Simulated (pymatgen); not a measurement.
# Solving a cubic structure from its powder pattern

A compound of lithium and chlorine in the ratio 1 : 1, with a density of 2.09 g/cm³, gives this powder pattern with X-rays of 0.4959 Å. What is its structure?

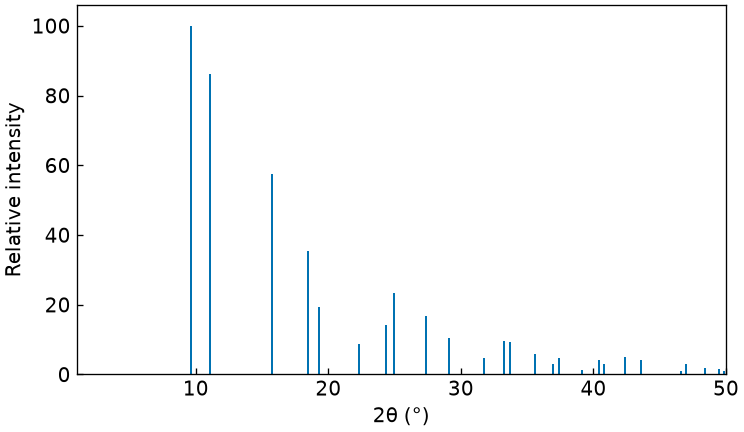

## Solution

1. With X-rays of 0.4959 Å the first seven lines stand at 2θ = 9.61°, 11.10°, 15.72°, 18.45°, 19.28°, 22.30° and 24.33°. Their sin² θ stand to each other as 3, 4, 8, 11, 12, 16 and 19, sums of three squares. Only lines with all indices odd or all even occur, so the lattice is face-centred cubic, with a = 5.129 Å.
2. A formula unit weighs 42.4 g/mol. With the density of 2.09 g/cm³ the cell holds ρa³N_A/M = 4.00 of them, so four.
3. Four lithium atoms on a face-centred lattice leave two likely places for the four chlorine atoms: halfway along the edges (rock salt) or at a quarter of the cell's diagonals (zinc blende). In rock salt the two kinds scatter in phase for (200) and in opposite phase for (111); in zinc blende it is (200) that they weaken. Counting electrons, (200) should have about 1.1 times the intensity of (111) in rock salt and 0.37 times in zinc blende. The pattern shows 0.86, so it is rock salt.

LiCl has the rock salt structure, space group Fm3̄m, a = 5.130 Å. Each atom has six neighbours of the other kind at a/2 = 2.56 Å. (The pattern is a simulation.)

The run (pymatgen, X-ray powder pattern, LiCl) took 3.9 s on 1 thread of Arm Neoverse N1, shared host.
